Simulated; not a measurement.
## Electronic structure of CeIn₃ in real space

The calculation's input:

```
crystal:
  lattice:
    - [4.69074, 0.0, 0.0]
    - [0.0, 4.69074, 0.0]
    - [0.0, 0.0, 4.69074]
  atoms:
    - { symbol: Ce, position: [0.0, 0.0, 0.0], spin: 1.0 }
    - { symbol: In, position: [0.5, 0.5, 0.0] }
    - { symbol: In, position: [0.5, 0.0, 0.5] }
    - { symbol: In, position: [0.0, 0.5, 0.5] }
hamiltonian:
  xc: pbe
  pseudopotentials: { kind: paw }
magnetization:
  spin_polarized: true
kpoints:
  mp_grid: { grid: [6, 6, 6] }
scf:
  occupations: { method: gaussian, width: 0.014 }
output:
  forces: true
  stress: true
  eigenvalues: true
  write_density: true
  write_potential: true
  elf: true
  volumetric_format: npy
```

Launched as:

```sh
dft run input.yaml --threads 2 --pin off --max-ram 5632MiB --backend cpu --events-out ev --progress --plain --runs-dir out
```

Below, planes, directions and counts refer to the conventional cell (a = 4.69 Å, b = 4.69 Å, c = 4.69 Å, α = 90.00°, β = 90.00°, γ = 90.00°).

Space group Pm-3m; the SCF solution may not be the lowest one; no Hubbard U on the f states and no spin–orbit coupling; spin-polarised.

Computed with Kohn-Sham DFT of a periodic cell, PBE, built-in PAW.

The density is the valence pseudo-density of a PAW calculation; it isn't the true density close to the nuclei.

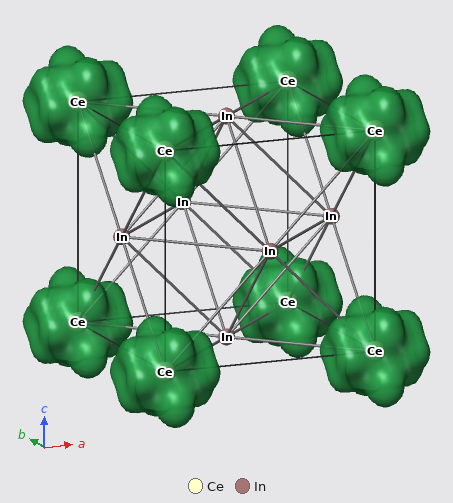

Figure 1. Isosurface of the spin density (up minus down) at +0.02 e/Å³ (green), seen slightly off an axis. Sticks mark near contacts.

**Where is the spin, and how is it ordered?**

The spin density sits on Ce: +0.7 μB in one cell of 4 atoms: parallel moments, as they must be, since the calculation's own cell holds one magnetic site. The cell of the calculation (4 atoms) carries 0.7 μB of net spin moment.

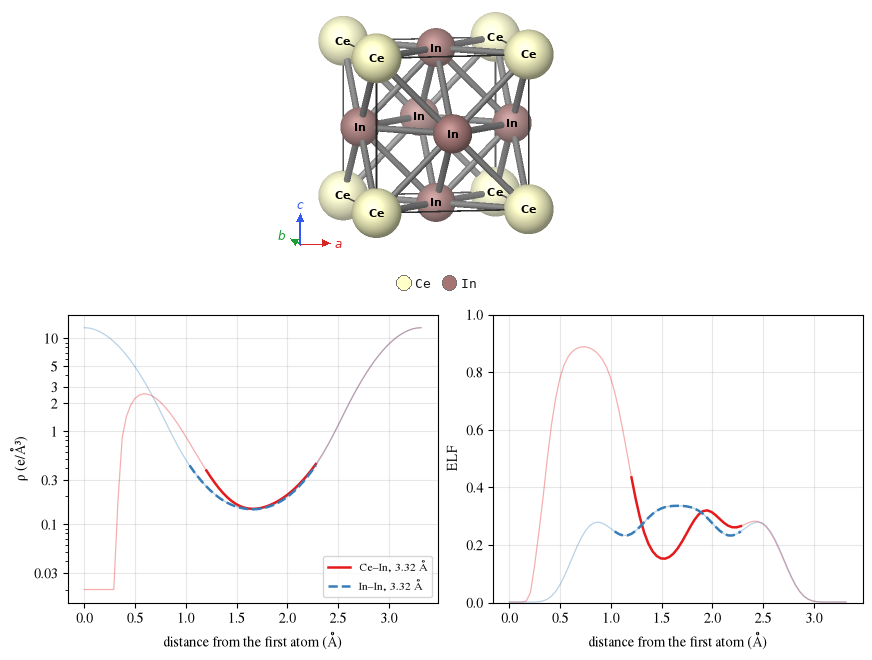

Figure 2. Valence electron density and ELF along straight lines between neighbouring atoms. Thin, pale parts lie inside the atomic spheres. The structure is drawn too.

**Compare the contacts.**

Ce–In (3.32 Å): ρ at the midpoint is about 0.15 e/Å³; the ELF is about 0.20 at the midpoint; no shared electron pair shows on this line.
In–In (3.32 Å): the density is about 0.15 e/Å³ at the midpoint; the ELF is about 0.35 at the midpoint (no localised pair shows between them).

Timing: the PBE single point behind this (4 atoms in its input) took 34 s on 2 threads of Intel Xeon Platinum 8375C (Ice Lake), with a peak memory of 0.97 GiB. The host was shared, and the program was a development build.
